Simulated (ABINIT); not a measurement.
## Run report: CaC$_{2}$, berry calculation

CaC$_{2}$ (P1, 3 atoms in the cell), computed with Kohn-Sham DFT of a periodic cell, SCAN, unnamed-code PAW PBE default generated set, frozen core, no spin polarisation (ABINIT 10.8.3).

The structure derives from a Materials Project entry.

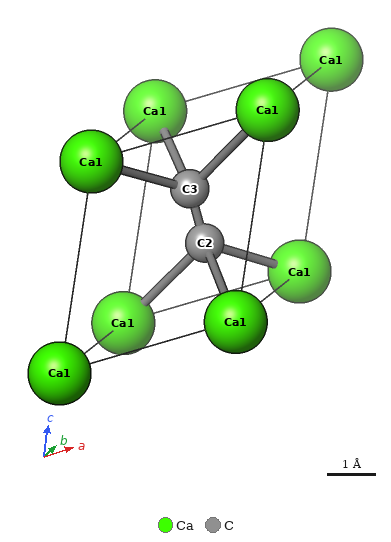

**Figure 1.** The structure (ball-and-stick view of the reduced cell, seen slightly off an axis; atoms are numbered from 1 in the order of the input). An atom can appear more than once, as a periodic image. Near neighbours in the periodic cell (some may lie outside the picture): Ca has 6 C at 2.58 to 2.68 Å; C has 1 C at 1.21 Å and 3 Ca at 2.58 to 2.68 Å.

Input:
```
pp_dirpath "./"
pseudos "Ca.GGA_PBE-dft.xml, C.GGA_PBE-dft.xml"

acell 3*1.0 Angstrom
rprim
     1.9443979843     1.1225986996     3.9538747767
    -1.9443979843     1.1225986996     3.9538747767
     0.0000000000    -2.2451973993     3.9538747767
ntypat 2
znucl 20 6
natom 3
typat 1 2 2
chkprim 0
chksymtnons 0
tolsym 1.0e-6
xred
   0.0089660000  -0.0156040000   0.0036280000
   0.4453340000   0.4511630000   0.4465110000
   0.5488610000   0.5506710000   0.5493120000

ecut 14.0
pawecutdg 28.0
pawovlp -1

kptopt 3
ngkpt 6 6 6
nshiftk 1
shiftk 0.0 0.0 0.0
istwfk *1

ixc -263267
usekden 1
pawxcdev 0

nband 9
occopt 1

nstep 80
diemac 6.0
tolvrs 1.0e-11

iomode 3
prteig 0
prtebands 0
prtwf 0
prtden 0

berryopt -1
rfdir 1 1 1
```

Machine: 1 thread of Arm Neoverse V1, 112 GiB of memory available, shared host.

Launch command:
```bash
abinit run.abi > log 2>&1
```

Output:
```
.Version 10.8.3 of ABINIT
 Symmetries : space group P1 (#  1); Bravais aP (primitive triclinic)
================================================================================
 Values of the parameters that define the memory need of the present run
     intxc =       0    ionmov =       0      iscf =      17    lmnmax =      19
     lnmax =       7     mgfft =      30  mpssoang =       3    mqgrid =    3001
     natom =       3  nloc_mem =       2    nspden =       1   nspinor =       1
    nsppol =       1      nsym =       1    n1xccc =       1    ntypat =       2
    occopt =       1   xclevel =       2
       mpw =         888          nfft =       27000          nkpt =         216
 PAW method is used; the additional fine FFT grid is defined by:
   mgfftf=        45    nfftf =     91125
================================================================================
================================================================================

--------------------------------------------------------------------------------
------------- Echo of variables that govern the present computation ------------
--------------------------------------------------------------------------------
 -outvars: echo values of preprocessed input variables --------
            acell      1.8897261259E+00  1.8897261259E+00  1.8897261259E+00 Bohr
              amu      4.00780000E+01  1.20110000E+01
         berryopt          -1
          chkprim           0
      chksymtnons           0
           diemac      6.00000000E+00
             ecut      1.40000000E+01 Hartree
                       outvar_i_n : Printing only first  50 k-points.
              ixc     -263267
                       outvar_i_n : Printing only first  50 k-points.
           kptopt           3
         kptrlatt        6    0    0      0    6    0      0    0    6
          kptrlen      4.40925560E+01
            natom           3
            nband           9
            ngfft          30      30      30
          ngfftdg          45      45      45
             nkpt         216
            nstep          80
             nsym           1
           ntypat           2
        pawecutdg      2.80000000E+01 Hartree
          pawovlp     -1.0000000000E+00
         pawxcdev           0
           prtden           0
        prtebands           0
           prteig           0
          prtkden           1
            prtwf           0
            rprim      1.9443979843E+00  1.1225986996E+00  3.9538747767E+00
                      -1.9443979843E+00  1.1225986996E+00  3.9538747767E+00
                       0.0000000000E+00 -2.2451973993E+00  3.9538747767E+00
          spgroup           1
           tolsym      1.00000000E-06
           tolvrs      1.00000000E-11
            typat      1  2  2
          usekden           1
           useylm           1
                       outvars : Printing only first  50 k-points.
           xangst      4.7773858474E-02 -1.5597386333E-02 -1.1901163078E-02
                      -1.1333895850E-02  3.9010304365E-03  5.3100854561E+00
                      -3.5193603516E-03  1.0193195643E-03  6.5193227023E+00
            xcart      9.0279508494E-02 -2.9474788449E-02 -2.2489938797E-02
                      -2.1417959097E-02  7.3718791337E-03  1.0034607217E+01
                      -6.6506272029E-03  1.9262348113E-03  1.2319734434E+01
             xred      8.9660000000E-03 -1.5604000000E-02  3.6280000000E-03
                       4.4533400000E-01  4.5116300000E-01  4.4651100000E-01
                       5.4886100000E-01  5.5067100000E-01  5.4931200000E-01
            znucl       20.00000    6.00000

================================================================================

 chkinp: Checking input parameters for consistency.

================================================================================
== DATASET  1 ==================================================================

--- !DatasetInfo
iteration_state: {dtset: 1, }
dimensions: {natom: 3, nkpt: 216, mband: 9, nsppol: 1, nspinor: 1, nspden: 1, mpw: 888, }
cutoff_energies: {ecut:  14.0, pawecutdg:  28.0, }
electrons: {nelect:   1.80000000E+01, charge:   0.00000000E+00, occopt:   1.00000000E+00, tsmear:   1.00000000E-02, }
meta: {optdriver: 0, ionmov: 0, optcell: 0, iscf: 17, paral_kgb: 0, }
...

 Real(R)+Recip(G) space primitive vectors, cartesian coordinates (Bohr,Bohr^-1):
 R(1)=  3.6743797  2.1214041  7.4717405  G(1)=  0.1360774  0.0785643  0.0446125
 R(2)= -3.6743797  2.1214041  7.4717405  G(2)= -0.1360774  0.0785643  0.0446125
 R(3)=  0.0000000 -4.2428082  7.4717405  G(3)=  0.0000000 -0.1571286  0.0446125
 Unit cell volume ucvol=  3.4944631E+02 bohr^3
 Angles (23,13,12)=  5.06350386E+01  5.06350386E+01  5.06350386E+01 degrees

 Coarse grid specifications (used for wave-functions):

 getcut: wavevector=  0.0000  0.0000  0.0000  ngfft=  30  30  30
         ecut(hartree)=     14.000   => boxcut(ratio)=   2.07553

 Fine grid specifications (used for densities):

 getcut: wavevector=  0.0000  0.0000  0.0000  ngfft=  45  45  45
         ecut(hartree)=     28.000   => boxcut(ratio)=   2.14981

--- Pseudopotential description ------------------------------------------------
- pspini: atom type   1  psp file is ./Ca.GGA_PBE-dft.xml
 Pseudopotential format is: paw10
 basis_size (lnmax)=  7 (lmn_size= 19), orbitals=   0   0   0   1   1   2   2
 Spheres core radius: rc_sph= 2.63805767
 Shapefunction is NUMERIC type: directly read from atomic data file
 Radius for shape functions =  2.63805767
 Compensation charge density is not taken into account in XC energy/potential

- pspini: atom type   2  psp file is ./C.GGA_PBE-dft.xml
 Pseudopotential format is: paw10
 basis_size (lnmax)=  5 (lmn_size= 13), orbitals=   0   0   1   1   2
 Spheres core radius: rc_sph= 2.00310969
 Shapefunction is NUMERIC type: directly read from atomic data file
 Radius for shape functions =  2.00310969
 Compensation charge density is not taken into account in XC energy/potential

   4.84856533E+02                                ecore*ucvol(ha*bohr**3)
--------------------------------------------------------------------------------

  initberry: for direction 1, nkstr =   6, nstr =     36
  initberry: for direction 2, nkstr =   6, nstr =     36
  initberry: for direction 3, nkstr =   6, nstr =     36

================================================================================

--- !BeginCycle
iteration_state: {dtset: 1, }
solver: {iscf: 17, nstep: 80, nline: 4, wfoptalg: 10, }
tolerances: {tolvrs: 1.00E-11, }
...

     iter   Etot(hartree)      deltaE(h)  residm     nres2
 ETOT  1  -45.515014813343    -4.552E+01 2.254E-01 2.558E+01
 ETOT  2  -45.259698955959     2.553E-01 1.327E-04 1.804E+00
 ETOT  3  -45.263619288509    -3.920E-03 4.483E-05 2.277E-01
 ETOT  4  -45.263920569757    -3.013E-04 2.412E-06 1.158E-02
 ETOT  5  -45.263951614185    -3.104E-05 5.291E-07 2.893E-04
 ETOT  6  -45.263952662779    -1.049E-06 5.021E-09 5.573E-05
 ETOT  7  -45.263952796215    -1.334E-07 2.320E-09 1.798E-06
 ETOT  8  -45.263952800634    -4.419E-09 1.348E-10 3.173E-07
 ETOT  9  -45.263952801485    -8.510E-10 3.853E-11 5.374E-08
 ETOT 10  -45.263952801612    -1.266E-10 4.617E-12 1.046E-09
 ETOT 11  -45.263952801619    -7.439E-12 9.959E-14 1.553E-10
 ETOT 12  -45.263952801620    -1.172E-12 8.386E-15 1.374E-11
 ETOT 13  -45.263952801620     7.105E-15 9.546E-16 6.041E-13

 At SCF step   13       nres2   =  6.04E-13 < tolvrs=  1.00E-11 =>converged.

 Computing the polarization (Berry phase) for reciprocal vector:
  0.16667  0.00000  0.00000 (in reduced coordinates)
  0.02268  0.01309  0.00744 (in cartesian coordinates - atomic units)
 Number of strings:    36
 Number of k points in string:    6

 Summary of the results
 Electronic Berry phase     9.609388169E-01
            Ionic phase     6.644000000E-02
            Total phase     1.027378817E+00
    Remapping in [-1,1]    -9.726211831E-01

           Polarization    -1.704012967E-02 (a.u. of charge)/bohr^2
           Polarization    -9.749470370E-01 C/m^2

 Computing the polarization (Berry phase) for reciprocal vector:
  0.00000  0.16667  0.00000 (in reduced coordinates)
 -0.02268  0.01309  0.00744 (in cartesian coordinates - atomic units)
 Number of strings:    36
 Number of k points in string:    6

 Summary of the results
 Electronic Berry phase    -8.889547964E-01
            Ionic phase    -1.487040000E-01
            Total phase    -1.037658796E+00
    Remapping in [-1,1]     9.623412036E-01

           Polarization     1.686002648E-02 (a.u. of charge)/bohr^2
           Polarization     9.646424748E-01 C/m^2

 Computing the polarization (Berry phase) for reciprocal vector:
  0.00000  0.00000  0.16667 (in reduced coordinates)
  0.00000 -0.02619  0.00744 (in cartesian coordinates - atomic units)
 Number of strings:    36
 Number of k points in string:    6

 Summary of the results
 Electronic Berry phase     9.936868594E-01
            Ionic phase     1.957200000E-02
            Total phase     1.013258859E+00
    Remapping in [-1,1]    -9.867411406E-01

           Polarization    -1.728750852E-02 (a.u. of charge)/bohr^2
           Polarization    -9.891007600E-01 C/m^2

 Polarization in cartesian coordinates (a.u.):
 (the sum of the electronic and ionic Berry phase has been folded into [-1, 1])
     Electronic berry phase:        0.194513757E-01  -0.116278679E-01   0.227858071E-01
     ...includes PAW on-site term: -0.249809086E-05   0.819092534E-06  -0.650839209E-07
     Ionic:                         0.226220943E-02  -0.737038623E-03  -0.134045872E-02
     Total:                        -0.203458621E-01   0.119181267E-01  -0.213179616E-01

 Polarization in cartesian coordinates (C/m^2):
 (the sum of the electronic and ionic Berry phase has been folded into [-1, 1])
     Electronic berry phase:        0.111290592E+01  -0.665285745E+00   0.130368463E+01
     ...includes PAW on-site term: -0.142927685E-03   0.468641879E-04  -0.372376132E-05
     Ionic:                         0.129431784E+00  -0.421694926E-01  -0.766940322E-01
     Total:                        -0.116408375E+01   0.681892832E+00  -0.121970219E+01

Result for kinetic energy density :

--------------------------------------------------------------------------------
 Total kinetic energy density [Ha/Bohr^3]
)     Maximum=    1.5571E+00  at reduced coord.    0.0222    0.9778    0.0000
)     Minimum=    1.0775E-03  at reduced coord.    0.2000    0.2000    0.2000
   Integrated=    1.6635E+01
--------------------------------------------------------------------------------

 Cartesian components of stress tensor (hartree/bohr^3)
  sigma(1 1)=  9.04546148E-05  sigma(3 2)=  4.33635087E-06
  sigma(2 2)=  9.22149106E-05  sigma(3 1)= -8.24173500E-06
  sigma(3 3)= -3.34257077E-04  sigma(2 1)=  7.93696190E-07

--- !ResultsGS
iteration_state: {dtset: 1, }
comment   : Summary of ground state results
lattice_vectors:
- [  3.6743797,   2.1214041,   7.4717405, ]
- [ -3.6743797,   2.1214041,   7.4717405, ]
- [  0.0000000,  -4.2428082,   7.4717405, ]
lattice_lengths: [   8.59234,    8.59234,    8.59234, ]
lattice_angles: [ 50.635,  50.635,  50.635, ] # degrees, (23, 13, 12)
lattice_volume:   3.4944631E+02
convergence: {deltae:  7.105E-15, res2:  6.041E-13, residm:  9.546E-16, diffor: null, }
etotal    :  -4.52639528E+01
entropy   :   0.00000000E+00
fermie    :   6.38213650E-02
cartesian_stress_tensor: # hartree/bohr^3
- [  9.04546148E-05,   7.93696190E-07,  -8.24173500E-06, ]
- [  7.93696190E-07,   9.22149106E-05,   4.33635087E-06, ]
- [ -8.24173500E-06,   4.33635087E-06,  -3.34257077E-04, ]
pressure_GPa:   1.4866E+00
xred      :
- [  8.9660E-03,  -1.5604E-02,   3.6280E-03, Ca]
- [  4.4533E-01,   4.5116E-01,   4.4651E-01,  C]
- [  5.4886E-01,   5.5067E-01,   5.4931E-01,  C]
cartesian_forces: # hartree/bohr
- [ -3.62066117E-03,   1.32171445E-03,   1.55509146E-03, ]
- [  1.71494307E-03,  -7.78998738E-04,  -6.61791426E-02, ]
- [  1.90571810E-03,  -5.42715715E-04,   6.46240511E-02, ]
force_length_stats: {min:   4.15625142E-03, max:   6.62059422E-02, mean:   4.50055385E-02, }
...

 Integrated electronic density in atomic spheres:
 ------------------------------------------------
 Atom  Sphere_radius  Integrated_density
    1        2.63806          8.36967028
    2        2.00311          4.35859131
    3        2.00311          4.35166482

================================================================================

 ----iterations are completed or convergence reached----

 Mean square residual over all n,k,spin=   31.476E-17; max=  95.465E-17
 reduced coordinates (array xred) for    3 atoms
       0.008966000000     -0.015604000000      0.003628000000
       0.445334000000      0.451163000000      0.446511000000
       0.548861000000      0.550671000000      0.549312000000
 rms dE/dt=  3.9941E-01; max dE/dt=  5.1681E-01; dE/dt below (all hartree)
    1       0.012640218475     -0.013345128416      0.007794885980
    2       0.503584261583      0.516808986150      0.504974580142
    3      -0.474945485264     -0.460318800864     -0.471350431472

 cartesian coordinates (angstrom) at end:
    1      0.04777385847425    -0.01559738633261    -0.01190116307787
    2     -0.01133389585048     0.00390103043646     5.31008545610631
    3     -0.00351936035158     0.00101931956431     6.51932270231314

 cartesian forces (hartree/bohr) at end:
    1     -0.00362066116899     0.00132171445280     0.00155509146166
    2      0.00171494306615    -0.00077899873804    -0.06617914257793
    3      0.00190571810284    -0.00054271571476     0.06462405111627
 frms,max,avg= 3.0877348E-02 6.6179143E-02   8.464E-05 -4.153E-05 -1.871E-03 h/b

 cartesian forces (eV/Angstrom) at end:
    1     -0.18618188306707     0.06796528982217     0.07996601812747
    2      0.08818591812556    -0.04005772569863    -3.40306833747548
    3      0.09799596494151    -0.02790756412354     3.32310231934801
 frms,max,avg= 1.5877771E+00 3.4030683E+00   4.353E-03 -2.136E-03 -9.623E-02 e/A
 length scales=  1.889726125908  1.889726125908  1.889726125908 bohr
              =  1.000000000000  1.000000000000  1.000000000000 angstroms
 Fermi (or HOMO) energy (hartree) =   0.06382   Average Vxc (hartree)=  -0.34750
 Eigenvalues (hartree) for nkpt= 216  k points:
 kpt#   1, nband=  9, wtk=  0.00463, kpt=  0.0000  0.0000  0.0000 (reduced coord)
  -1.43172   -0.70214   -0.69723   -0.69714   -0.42963   -0.04243   -0.03475    0.03382
   0.03385
 prteigrs : prtvol=0 or 1, do not print more k-points.

--- !EnergyTerms
iteration_state     : {dtset: 1, }
comment             : Components of total free energy in Hartree
kinetic             :  1.66352172586073E+01
hartree             :  1.19050146401440E+01
xc                  : -8.46691190953335E+00
Ewald energy        : -3.32312181169740E+01
psp_core            :  1.38749935996905E+00
local_psp           : -3.89230163417194E+01
PAW spherical_terms :  5.42946239299624E+00
total_energy        : -4.52639527165102E+01
total_energy_eV     : -1.23169490038878E+03
...

--- !EnergyTermsDC
iteration_state     : {dtset: 1, }
comment             : '"Double-counting" decomposition of free energy'
band_energy         : -8.02407949928106E+00
Ewald energy        : -3.32312181169740E+01
psp_core            :  1.38749935996905E+00
xc_dc               : -9.24136707602710E+00
PAW spherical_terms :  3.84521253069289E+00
total_energy_dc     : -4.52639528016202E+01
total_energy_dc_eV  : -1.23169490270474E+03
...

--- !EnergyTermsWithPAWCore
iteration_state     : {dtset: 1, }
comment             : 'Components of total free energy, including PAW core contributions'
Total energy        : -7.53945524181084E+02
Total energy DC     : -7.53945524266194E+02
Total energy (eV)   : -2.05159028669201E+04
Total energy DC (eV): -2.05159028692360E+04
...

 Cartesian components of stress tensor (hartree/bohr^3)
  sigma(1 1)=  9.04546148E-05  sigma(3 2)=  4.33635087E-06
  sigma(2 2)=  9.22149106E-05  sigma(3 1)= -8.24173500E-06
  sigma(3 3)= -3.34257077E-04  sigma(2 1)=  7.93696190E-07

-Cartesian components of stress tensor (GPa)         [Pressure=  1.4866E+00 GPa]
- sigma(1 1)=  2.66126665E+00  sigma(3 2)=  1.27579847E-01
- sigma(2 2)=  2.71305634E+00  sigma(3 1)= -2.42480215E-01
- sigma(3 3)= -9.83418274E+00  sigma(2 1)=  2.33513481E-02

== END DATASET(S) ==============================================================
================================================================================

 -outvars: echo values of variables after computation  --------
            acell      1.8897261259E+00  1.8897261259E+00  1.8897261259E+00 Bohr
           etotal     -4.5263952802E+01
            fcart     -3.6206611690E-03  1.3217144528E-03  1.5550914617E-03
                       1.7149430662E-03 -7.7899873804E-04 -6.6179142578E-02
                       1.9057181028E-03 -5.4271571476E-04  6.4624051116E-02
            rprim      1.9443979843E+00  1.1225986996E+00  3.9538747767E+00
                      -1.9443979843E+00  1.1225986996E+00  3.9538747767E+00
                       0.0000000000E+00 -2.2451973993E+00  3.9538747767E+00
           strten      9.0454614784E-05  9.2214910570E-05 -3.3425707746E-04
                       4.3363508695E-06 -8.2417350042E-06  7.9369619016E-07
           xangst      4.7773858474E-02 -1.5597386333E-02 -1.1901163078E-02
                      -1.1333895850E-02  3.9010304365E-03  5.3100854561E+00
                      -3.5193603516E-03  1.0193195643E-03  6.5193227023E+00
             xred      8.9660000000E-03 -1.5604000000E-02  3.6280000000E-03
                       4.4533400000E-01  4.5116300000E-01  4.4651100000E-01
                       5.4886100000E-01  5.5067100000E-01  5.4931200000E-01
 Calculation completed.
```

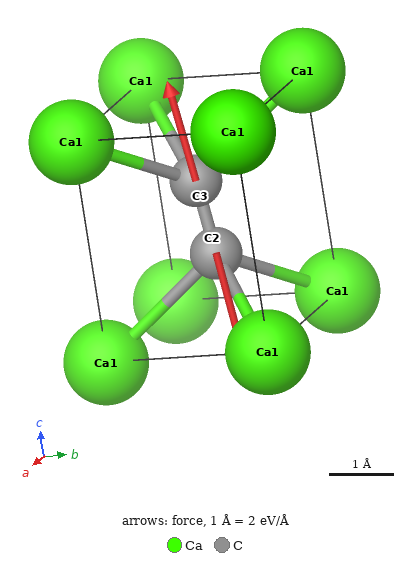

**Figure 2.** Forces on the atoms as red arrows (ball-and-stick view of the reduced cell, seen slightly off an axis; atoms are numbered from 1 in the order of the input); the smallest are left out. The largest act on C2 (3.40 eV/Å); C3 (3.32 eV/Å). The geometry is not a stationary point of this energy.

Results in brief:

```json
{"quantity": "outcome", "value": "converged"}
{"quantity": "space group (tolerance 0.01 Å)", "value": "P1 (1)"}
{"quantity": "electrons treated", "value": "18"}
{"quantity": "free energy", "value": "−1231.6949 eV"}
{"quantity": "Fermi energy", "value": "1.737 eV"}
{"quantity": "pressure", "value": "1.49 GPa"}
{"quantity": "largest force (length of the vector)", "value": "3.404 eV/Å"}
{"quantity": "wall time", "value": "6 min"}
{"quantity": "peak memory", "value": "0.35 GiB"}
```

Remarks:

Points of doubt noted for this run: PAW spheres overlap.
